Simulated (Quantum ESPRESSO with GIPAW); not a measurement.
# Chemical-shift anisotropy of ¹³C in K₂CO₃

K₂CO₃ in the monoclinic space group C2/c. Shieldings were computed by the GIPAW method with PBEsol in Quantum ESPRESSO, after the atoms had been relaxed in the given cell. Shifts (zero: tetramethylsilane) follow from the shieldings by a line fitted to 6 measured values of other solids, which scatter about it by 0.8 ppm. The plot shows what the C site would give in a powder that doesn't spin, from the shielding tensor alone; couplings to other nuclei are left out, and 0.95 ppm of broadening is added.

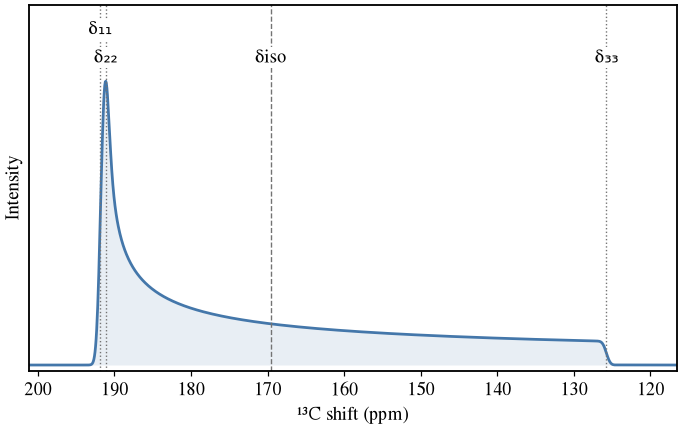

Each C atom has three O at 1.30 Å. The pattern's two ends give δ₁₁ = 191.9 ppm and δ₃₃ = 125.7 ppm, its peak δ₂₂ = 191.2 ppm. The span is 66.2 ppm and the skew 0.98. Fast spinning at the magic angle would gather all this into one line at the mean, 169.6 ppm. The most shielded direction (δ₃₃) stands at right angles to the plane of the three O neighbours.

Measured cost of this study's runs, whether or not they are used above (PBEsol, K2CO3, 12 atoms, k-mesh 5×5×4, cutoff 55 Ry), all on 8 MPI ranks of Arm Neoverse N1, shared host:

| program | run | wall time |
| --- | --- | --- |
| Quantum ESPRESSO's pw.x | SCF | 6.2 min |
| Quantum ESPRESSO's gipaw.x | NMR shieldings | 50 min |

Each time is that of one step. Some steps read the files of earlier runs, which need not all be listed here.

[This study's Quantum ESPRESSO runs used a patched development version (8.0dev).]
